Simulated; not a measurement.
# Phonons of AlP

AlP (space group F4̄3m, No. 216); a = 5.507 Å. Frequencies computed with PBE by density-functional perturbation theory on 4 × 4 × 4 wavevectors, at the computed lattice constants. Acoustic and optical branches have colours of their own. The density of states beside it is slightly smoothed.

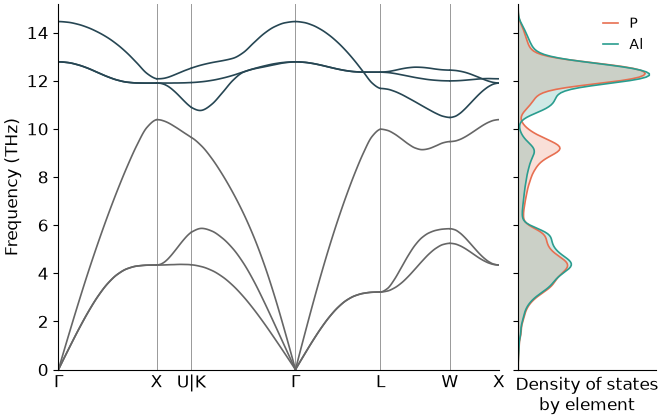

## Exercises

1. How many atoms does the primitive cell hold, judging by the number of branches?
2. What is the highest frequency on the path, in THz and in cm⁻¹?
3. Which of the acoustic branches coincide along a line from Γ?
4. What do the slopes of the acoustic branches at Γ tell?

## Answers

1. Two: there are 6 branches, three for each atom.
2. 14.46 THz, which is 482 cm⁻¹.
3. Along Γ–X, for example, the two lowest branches coincide: they are the transverse acoustic pair, which reaches 4.34 THz at X.
4. The slopes of the acoustic branches next to Γ give speeds of sound towards X of 4.5 km/s for the two transverse waves and 7.6 km/s for the longitudinal one.

The LO–TO splitting is included. It puts the highest mode at Γ, approached from X, at 14.46 THz; without it all modes there would lie at 12.78 THz or below.

Measured cost: 67 s on 4 threads of Arm Neoverse V2, shared host (DFPT phonons, PBE, AlP, 2 atoms, k-mesh 12×12×12, cutoff 420 eV, q-mesh 4×4×4).
